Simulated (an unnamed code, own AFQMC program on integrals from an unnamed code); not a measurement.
# BGeH₂ (doublet): AFQMC on the coupled-cluster ladder at distance Ge1–B2 = 3.088 Å, cc-pVDZ, part 2 of 2

unnamed code, Gaussian basis, and an in-house AFQMC program on its integrals; all values are calculated; cc-pVDZ, frozen cores. Earlier steps stand in the parts before.

### 12 CCSDT(Q) on ROHF

File in.yaml:

```yaml
crystal:
  periodic: [false, false, false]
  atoms:
    - {symbol: Ge, position_ang: [0.000000, 0.000000, -0.372550]}
    - {symbol: B, position_ang: [0.000000, 0.000000, 2.715450]}
    - {symbol: H, position_ang: [0.000000, 1.313392, -1.138326]}
    - {symbol: H, position_ang: [0.000000, -1.313392, -1.138326]}
basis:
  gaussian: {orbitals: cc-pVDZ}
magnetization: {spin_polarized: false, initial_magnetization: 1}
correlation: {method: ccsdt_q, electrons: outside_noble_gas}
```

Command:

```bash
dft run in.yaml --threads 1 --pin off --events-out ev --progress --plain --max-ram 1382MiB
```

Standard output (excerpt; [...] marks lines left out):

```text
Functional definition: HF
  name "HF"
  cite "Fock, Z. Phys. 61, 126 (1930) doi:10.1007/BF01340294"
  parent pbe
[...]
979 factors; integrals over basis functions are off by at most 1.8e-7 eV
[...]
mean field -57169.88414993 eV, -2100.9544913706 hartree, gradient 2.9e-6 eV, S^2 0.750000; 19 other end points of the search recorded, 0 dependent functions left out
[...]
determinant -57169.88414993 eV, -2100.9544913706 hartree, with singles and doubles -57174.72351666 eV, -2101.1323348176 hartree
determinant -57169.82133685 eV, -2100.9521830325 hartree, with singles and doubles -57174.56736658 eV, -2101.1265964082 hartree
determinant -57169.55738825 eV, -2100.9424831003 hartree, with singles and doubles -57174.85441339 eV, -2101.1371451840 hartree
determinant -57169.38536272 eV, -2100.9361612787 hartree, with singles and doubles -57174.72439987 eV, -2101.1323672752 hartree
[...]
determinant -57169.38536272 eV, -2100.9361612787 hartree, with singles and doubles -57174.73615929 eV, -2101.1327994258 hartree
[...]
determinant -57169.67487970 eV, -2100.9468008315 hartree, with singles and doubles -57174.72712509 eV, -2101.1324674250 hartree
determinant -57169.67487970 eV, -2100.9468008315 hartree, with singles and doubles -57174.77265894 eV, -2101.1341407634 hartree
unrestricted determinant -57170.28743586 eV, -2100.9693118552 hartree, S^2 1.4342
15 core orbitals not correlated: weight in the atoms' cores, before any rotation towards them, 0.999 or more for the frozen orbitals, at most 0.000 for the correlated occupied ones
reference -57169.55738825 eV, -2100.9424831003 hartree; 5, 4 occupied and 31, 32 virtual orbitals, 979 factors
second order -3.88392815 eV of doubles, -0.05613771 eV of singles
cycle   1  -4.75380178 eV  change   -8.1e-1 eV  update   1.2e-1
[...]
cycle  31  -5.64758893 eV  change   -8.7e-7 eV  update   1.0e-6
perturbative correction -0.03629711 eV, -0.0013338943 hartree
Total energy: -57175.24127429 eV, -2101.1513620597 hartree
```

Wall time 40 s (1 thread of Arm Neoverse V2, shared host).

From the report: correlation -5.6839 eV; T1 0.081; largest double amplitude 0.23.

### 13 Phaseless AFQMC, CISD trial on ROHF

It reads the integrals that the CCSD(T) run on this determinant wrote.

Command:

```bash
afqmc ham --method phaseless --trial cisd --walkers 60 --populations 1 --least-time 40 --time-step 0.005 --steps-per-block 50 --equilibration-blocks 40 --max-blocks 300 --target-error 0.00072 --factor-cut 1e-05 --start spin_pure --seed 4876 --release-times 0.24,0.51,0.99,1.62,2.4 --release-step 0.03 --release-every 4 --taylor-order 6
```

Standard output:

```text
orbitals 36  electrons 5 4  factors 269 of 546
reference energy -2100.94248071 Eh
CCSD correlation -0.19458411 Eh in 21 cycles, weight of the determinant in the CISD state 0.7954
energy of the start -2101.137061 Eh
 block  time / (1/Eh)  mean weight  energy / Eh
     1     0.250  0.9995  -2101.133985
     2     0.500  1.0010  -2101.134005
     3     0.750  1.0003  -2101.134494
     4     1.000  0.9992  -2101.136121
     5     1.250  0.9992  -2101.136681
     6     1.500  0.9996  -2101.137577
     7     1.750  1.0009  -2101.138859
     8     2.000  1.0001  -2101.141306
     9     2.250  0.9987  -2101.139783
    10     2.500  0.9991  -2101.141379
    17     4.250  0.9987  -2101.147954
    25     6.250  1.0013  -2101.153222
    33     8.250  1.0011  -2101.155190
    41    10.250  0.9992  -2101.147343
    49    12.250  1.0007  -2101.154756
    57    14.250  1.0015  -2101.151588
    65    16.250  1.0024  -2101.145002
    73    18.250  0.9989  -2101.153435
    81    20.250  1.0006  -2101.161452
    89    22.250  1.0012  -2101.149665
    97    24.250  1.0009  -2101.148908
   105    26.250  1.0015  -2101.152302
   113    28.250  1.0035  -2101.166679
   121    30.250  0.9998  -2101.149097
   129    32.250  0.9980  -2101.142799
   137    34.250  1.0005  -2101.144246
   145    36.250  0.9991  -2101.151557
   153    38.250  1.0022  -2101.144797
   161    40.250  1.0003  -2101.149027
   169    42.250  1.0000  -2101.143988
   177    44.250  0.9999  -2101.137590
   185    46.250  0.9995  -2101.141925
   193    48.250  1.0002  -2101.144816
   201    50.250  0.9999  -2101.145628
   209    52.250  1.0003  -2101.146951
   217    54.250  1.0004  -2101.139234
   225    56.250  0.9997  -2101.146696
   233    58.250  1.0006  -2101.143882
   241    60.250  1.0006  -2101.150302
   249    62.250  1.0013  -2101.136997
   257    64.250  0.9996  -2101.150853
   265    66.250  1.0005  -2101.150145
   273    68.250  1.0031  -2101.148574
   281    70.250  1.0000  -2101.145170
   289    72.250  0.9996  -2101.146780
   297    74.250  0.9988  -2101.148501
   305    76.250  1.0013  -2101.143000
   313    78.250  0.9994  -2101.153061
   321    80.250  0.9999  -2101.141196
   329    82.250  1.0014  -2101.137217
   337    84.250  1.0017  -2101.147482
blocks merged  error / Eh  count
     1  0.000408  300
     2  0.000526  150
     4  0.000651  75
     8  0.000815  37
    16  0.000928  18
    32  0.001076  9
released: time / (1/Eh)  energy / Eh  error  mean overlap
  0.24  -2101.148477  0.001018  1.0031
  0.51  -2101.148660  0.001071  1.0007
  0.99  -2101.149612  0.001233  0.9999
  1.62  -2101.148271  0.001362  1.0131
  2.40  -2101.151664  0.001740  0.9987
energy -2101.148006 +/- 0.000928 Eh
```

Hardware: 1 thread of Arm Neoverse V2, shared host.

Energy -57175.1500 ± 0.0252 eV. Caveats: constraint bias not in the error.

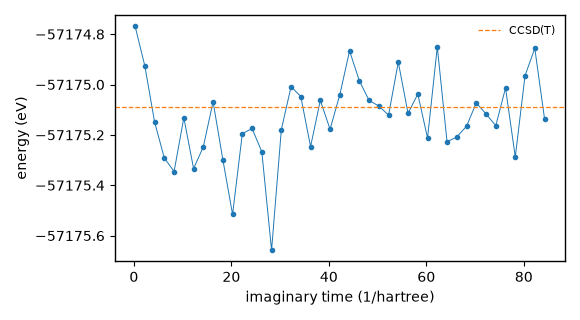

Block energies along the walk.

### 14 All levels side by side

On the UHF determinant, counted from CCSDT(Q) (a yardstick, not exact):

```
                                              level  energy (eV)  from CCSDT(Q) (meV)  statistical error (meV)
                                                 HF  -57170.2874              +4974.1                                  
                                                MP2  -57173.4191              +1842.4                                  
                                               CCSD  -57174.8676               +393.9                                  
                                            CCSD(T)  -57175.0588               +202.7                                  
                                           CCSDT(Q)  -57175.2615                  0.0                                  
Phaseless AFQMC, CISD trial, step 0.005, 60 walkers  -57175.1517               +109.8                     17.6
```

On the ROHF determinant, counted from CCSDT(Q) (a yardstick, not exact):

```
                                              level  energy (eV)  from CCSDT(Q) (meV)  statistical error (meV)
                                                 HF  -57169.5573              +5684.0                                
                                                MP2  -57173.4974              +1743.9                                
                                               CCSD  -57174.8522               +389.0                                
                                            CCSD(T)  -57175.0911               +150.2                                
                                           CCSDT(Q)  -57175.2413                  0.0                                
Phaseless AFQMC, CISD trial, step 0.005, 60 walkers  -57175.1500                +91.3                     25.2
```

The functionals' totals stand on their own zeros and serve differences with other points: PBE -57209.749 eV; r2SCAN -57218.575 eV; PBE0 -57211.124 eV; B3LYP -57220.942 eV; wB97M-V -57215.552 eV; B2PLYP -57206.902 eV.

### 15 What came out

What follows sums up all 2 parts.

| quantity | value |
| --- | --- |
| CCSD(T) on UHF from CCSDT(Q) | +202.7 meV |
| Phaseless AFQMC, CISD trial on UHF from CCSDT(Q) | +109.8 ± 17.6 meV |
| CCSD(T) on ROHF from CCSDT(Q) | +150.2 meV |
| Phaseless AFQMC, CISD trial on ROHF from CCSDT(Q) | +91.3 ± 25.2 meV |

In words: On UHF the phaseless walk with the CISD trial lies +109.8 meV from CCSDT(Q), 6 times its error bar. On ROHF the phaseless walk with the CISD trial lies +91.3 meV from CCSDT(Q), 4 times its error bar. Error bars are statistical and leave out the constraint, the time step and what remains of the start.
